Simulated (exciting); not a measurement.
# Electron–core-hole interaction in the W L₃ spectrum of WN2, part 3 of 3

Aim: the W L₃ absorption edge of WN2 with the electron–hole interaction treated explicitly, and what each term of the kernel does.

exciting sodium; X-ray absorption, core-level Bethe-Salpeter equation, exchange and statically screened direct term, Tamm-Dancoff, all-electron LAPW+lo LDA.

So far. Step 5 (Independent particles): Maxima (height): 2.6 eV (0.85). The spectrum differs from the singlet run by 37 % r.m.s. Moving the earlier curve by +2.1 eV leaves 11 %. The highest maximum lies at 2.6 eV (0.85), against 0.6 eV (1.00). Step 6 (Exchange alone): Maxima (height): 2.6 eV (0.85). The spectrum is that of the independent-particle run within 1 %.

**7. Broadening (continued)**

The spectrum differs from the singlet run by 45 % r.m.s. The highest maximum lies at 1.3 eV (0.42), against 0.6 eV (1.00). Only the width of each line changes; the area stays. A table step wider than the lines misses their tops.

| E (eV) | first run | this run |
| --- | --- | --- |
| -12.0 | 0.05 | 0.11 |
| -11.0 | 0.05 | 0.12 |
| -10.0 | 0.06 | 0.14 |
| -9.0 | 0.08 | 0.16 |
| -8.0 | 0.09 | 0.18 |
| -7.0 | 0.12 | 0.20 |
| -6.0 | 0.15 | 0.23 |
| -5.0 | 0.20 | 0.26 |
| -4.0 | 0.27 | 0.30 |
| -3.0 | 0.39 | 0.33 |
| -2.0 | 0.56 | 0.36 |
| -1.0 | 0.79 | 0.39 |
| 0.0 | 0.97 | 0.41 |
| 1.0 | 0.98 | 0.42 |
| 2.0 | 0.85 | 0.41 |
| 3.0 | 0.67 | 0.40 |
| 4.0 | 0.52 | 0.39 |
| 5.0 | 0.42 | 0.36 |
| 6.0 | 0.35 | 0.34 |
| 7.0 | 0.31 | 0.32 |
| 8.0 | 0.29 | 0.30 |
| 9.0 | 0.27 | 0.28 |
| 10.0 | 0.26 | 0.27 |
| 11.0 | 0.25 | 0.25 |
| 12.0 | 0.24 | 0.24 |
| 13.0 | 0.23 | 0.23 |
| 14.0 | 0.21 | 0.22 |
| 15.0 | 0.20 | 0.21 |
| 16.0 | 0.19 | 0.20 |
| 17.0 | 0.18 | 0.19 |
| 18.0 | 0.18 | 0.18 |
| 19.0 | 0.17 | 0.17 |
| 20.0 | 0.16 | 0.17 |
| 21.0 | 0.15 | 0.16 |
| 22.0 | 0.15 | 0.15 |
| 23.0 | 0.14 | 0.15 |
| 24.0 | 0.15 | 0.14 |
| 25.0 | 0.16 | 0.14 |

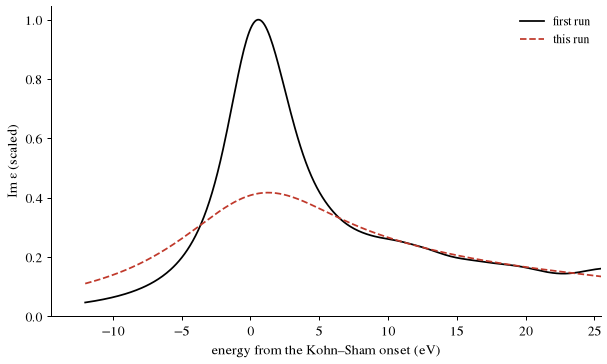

This run beside the first singlet run.

**8. Another input**

In this try the input is made faulty on purpose, to show what that does.

Contents of input.xml:

```
<input>
  <title>WN2</title>
  <structure speciespath="." autormt="false" epslat="1.0e-5">
    <crystal>
      <basevect>5.5112194200 0.0000000000 0.0000000000</basevect>
      <basevect>-2.7556097099 4.7728560235 0.0000000000</basevect>
      <basevect>0.0000000000 0.0000000000 7.3720270807</basevect>
    </crystal>
    <species speciesfile="W.xml" rmt="1.885">
      <atom coord="0.6666666667 0.3333333333 0.5000000000"/>
    </species>
    <species speciesfile="N.xml" rmt="1.300">
      <atom coord="0.0000000000 0.0000000000 0.1817509600"/>
      <atom coord="0.0000000000 0.0000000000 0.8182490400"/>
    </species>
  </structure>
  <groundstate do="skip" xctype="LDA_PW" ngridk="6 6 4" rgkmax="7" gmaxvr="14" nempty="8" swidth="0.001" maxscl="100" epsengy="1e-5"/>
  <xs xstype="BSE" ngridk="5 5 4" ngridq="5 5 4" vkloff="0.097 0.273 0.493" rgkmax="7" nempty="22" gqmax="0.6" lmaxapwwf="5" lmaxemat="3" broad="0.09151" tevout="true">
    <energywindow intv="370.257 371.874" points="439"/>
    <screening screentype="full" nempty="37"/>
    <BSE xas="true" xasspecies="1" xasatom="1" xasedge="L3" bsetype="singlet" nstlxas="1 18"/>
    <qpointset>
      <qpoint>0 0 0</qpoint>
    </qpointset>
    <plan>
      <doonly task="xsgeneigvec"/>
      <doonly task="screen"/>
      <doonly task="scrcoulint"/>
      <doonly task="exccoulint"/>
    </plan>
  </xs>
</input>
```

Run with:

```sh
> OMP_NUM_THREADS=1 mpirun -n 2 exciting
```

Numbers of over 12 decimals in the logs are rounded to 6 here.

Log:

```text
| EXCITING SODIUM started for task xsgeneigvec ( 301)                          =
One-shot GS runs for BSE calculations
One-shot GS runs for k+qmt/2 grids
Info(xsgeneigvec): Generating eigenvectors for Q-point      1
Info(xsgeneigvec): Generation of eigenvectors finished
| EXCITING SODIUM started for task screen ( 430)                               =
Info(screenlauncher): Calculating screening for unshifted q-grid.
Info(screenlauncher): Number of q points:      21
Info(screenlauncher): lowest (partially)  unoccupied state:     20
Info(screenlauncher): highest (partially) occupied state  :     19
Info(screenlauncher): number of occupied states considered:   19
Info(screenlauncher): number of unoccupied states considered:   38
Info(screenlauncher): Starting loop over q-points
free(): invalid size
Program received signal SIGABRT: Process abort signal.
signal 6 (Aborted).
```

Run time: 46 s. Hardware: 2 MPI ranks of Arm Neoverse V1, shared host.

The run ended with an error.

What this input changed: cutoff of the screened term (bohr⁻¹) from 3 to 0.6 and cutoff of the exchange term (bohr⁻¹) from 2 to 0.6.

**9. The levels of theory side by side**

| level | curve passes 0.15 (eV) | highest maximum (eV) | its height |
| --- | --- | --- | --- |
| IP | -3.9 | 2.6 | 0.85 |
| RPA | -3.9 | 2.6 | 0.85 |
| singlet | -6.0 | 0.6 | 1.00 |

| E (eV) | IP | RPA | singlet |
| --- | --- | --- | --- |
| -12.0 | 0.03 | 0.03 | 0.05 |
| -11.0 | 0.04 | 0.04 | 0.05 |
| -10.0 | 0.05 | 0.05 | 0.06 |
| -9.0 | 0.05 | 0.05 | 0.08 |
| -8.0 | 0.06 | 0.06 | 0.09 |
| -7.0 | 0.07 | 0.07 | 0.12 |
| -6.0 | 0.09 | 0.09 | 0.15 |
| -5.0 | 0.11 | 0.11 | 0.20 |
| -4.0 | 0.15 | 0.15 | 0.27 |
| -3.0 | 0.20 | 0.20 | 0.39 |
| -2.0 | 0.27 | 0.27 | 0.56 |
| -1.0 | 0.39 | 0.39 | 0.79 |
| 0.0 | 0.54 | 0.54 | 0.97 |
| 1.0 | 0.71 | 0.71 | 0.98 |
| 2.0 | 0.83 | 0.83 | 0.85 |
| 3.0 | 0.84 | 0.84 | 0.67 |
| 4.0 | 0.76 | 0.76 | 0.52 |
| 5.0 | 0.64 | 0.64 | 0.42 |
| 6.0 | 0.53 | 0.53 | 0.35 |
| 7.0 | 0.44 | 0.44 | 0.31 |
| 8.0 | 0.37 | 0.37 | 0.29 |
| 9.0 | 0.34 | 0.34 | 0.27 |
| 10.0 | 0.32 | 0.32 | 0.26 |
| 11.0 | 0.30 | 0.30 | 0.25 |
| 12.0 | 0.29 | 0.29 | 0.24 |
| 13.0 | 0.28 | 0.28 | 0.23 |
| 14.0 | 0.26 | 0.26 | 0.21 |
| 15.0 | 0.24 | 0.24 | 0.20 |
| 16.0 | 0.23 | 0.23 | 0.19 |
| 17.0 | 0.22 | 0.22 | 0.18 |
| 18.0 | 0.22 | 0.22 | 0.18 |
| 19.0 | 0.21 | 0.21 | 0.17 |
| 20.0 | 0.20 | 0.20 | 0.16 |
| 21.0 | 0.19 | 0.19 | 0.15 |
| 22.0 | 0.18 | 0.18 | 0.15 |
| 23.0 | 0.17 | 0.17 | 0.14 |
| 24.0 | 0.18 | 0.18 | 0.15 |
| 25.0 | 0.19 | 0.19 | 0.16 |

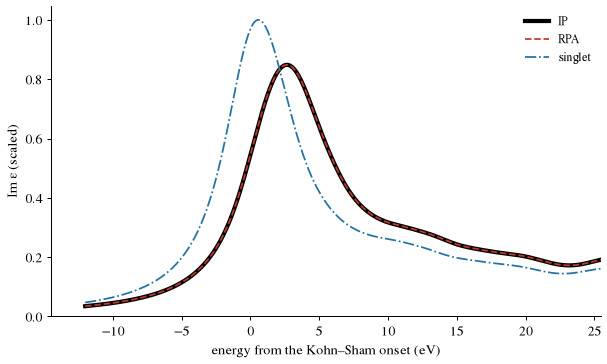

The spectrum at each level.

**10. Results**

| Item | Value |
| --- | --- |
| absorber and edge | W L₃, atom 1 |
| surroundings | 6 N at 2.09 Å (trigonal prismatic, site symmetry -6m2) |
| first bright state | -0.37 eV from the Kohn–Sham onset, on this mesh |
| highest maximum | 0.6 eV |
| cost of the BSE run | 31 min on 2 MPI ranks of Arm Neoverse V1, shared host; the last task ran on as many threads |

In words: Is a core exciton bound? Undecided on this mesh: the first bright state (over 5 % of the brightest) lies at -0.37 eV from the Kohn–Sham onset and at -0.48 eV from the lowest bare transition of its own mesh. Changing the half width (eV) from 2.49 to 7.47 alters the spectrum by 45 % r.m.s. Exchange alone changes the independent-particle spectrum by 0.0 % r.m.s. Binding energies aren't converged on 100 k points. Exchange and the short-range direct term aren't converged in the kernel cutoff. The zero comes from the unshifted 6×6×4 ground-state mesh; it is exact only where the band minimum lies on that mesh. The conduction states carry no spin here, so the exchange coupling to the spinor core hole is only partly held. This core level is treated alone, with no coupling to its spin–orbit partner. The Kohn–Sham onset, 10087 eV, is no photon energy (tabulated edge of the element: 10207 eV): the scale needs a rigid shift. Bands and screening come from semilocal DFT, whose small gap overscreens. Vibrations and energy-dependent lifetimes are left out. The structure is a Materials Project entry, computed there, and may be a hypothetical form.

[Banner, clock and machine lines of the logs are left out without a mark of their own.]

[Logs are printed without paths, hosts, clocks, repeated set-up lines and the standing remarks that a program may print on its own settings, such as how far it seeks lower states.]

[Hosts, paths, dates, database ids (printed as entryN), source tags and the programs' standing remarks are cut or masked in the printed files.]
